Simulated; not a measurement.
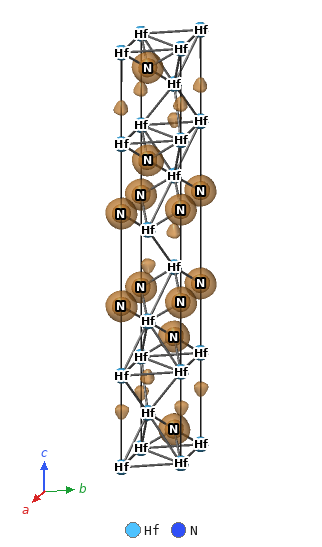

Figure. Hf3N2. Isosurface of the electron localisation function at 0.75 (orange), seen slightly off an axis. Core shells and regions of very low density are left out. Sticks mark near contacts.

Space group R-3m; a structure from a database of computed crystals, not necessarily the ambient phase; PAW files of the earlier set (soft_1).

Computed with DFT PBE, scalar-relativistic, plane waves, PAW.

Core electrons are frozen (PAW), and the valence fields are smoothed inside the atomic spheres.

```xyz
15
Lattice="3.2260 0.0000 0.0000 -1.6130 2.7938 0.0000 0.0000 0.0000 23.3797" Properties=species:S:1:pos:R:3 pbc="T T T"
Hf    1.6130    0.9313    2.6326
Hf    0.0000    1.8625   10.4259
Hf    0.0000    0.0000   18.2191
Hf    0.0000    0.0000    5.1606
Hf    1.6130    0.9313   12.9538
Hf    0.0000    1.8625   20.7471
Hf    0.0000    0.0000    0.0000
Hf    1.6130    0.9313    7.7932
Hf    0.0000    1.8625   15.5865
N     0.0000    1.8625    6.5031
N     0.0000    0.0000   14.2965
N     1.6130    0.9313   22.0896
N     0.0000    1.8625    1.2901
N     0.0000    0.0000    9.0832
N     1.6130    0.9313   16.8766
```

> Identify the bonds, lone pairs and shells in this picture.

The surface consists of six regions wrapped around N (the valence shell of each) and six pockets between the atoms, centred on no nucleus (multi-centre or interstitial), counted in one cell of 15 atoms. Regions shared between cells count once. Along the contacts the grid gives the following. Hf–N (2.27 Å): the ELF peaks at about 0.80 in the valence shell of N, 0.7 Å from its nucleus, and drops to about 0.15 between the two atoms; no shared electron pair shows on this line. Hf–Hf (3.14 Å): the ELF is about 0.30 at the midpoint (no localised pair shows between them).

> Does the calculation give a band gap?

It is gapless in this calculation (a metal or semimetal).

The PBE single point behind this (5 atoms in its input) took 2.7 min (wall time) on 2 threads of Arm Neoverse N1, with a peak memory of 1.2 GiB. The command was `dft run input.yaml --threads 2 --pin off --max-ram 4096MiB --backend cpu --events-out ev --progress --plain --runs-dir out`. The host was shared with other jobs. The program was a development build.
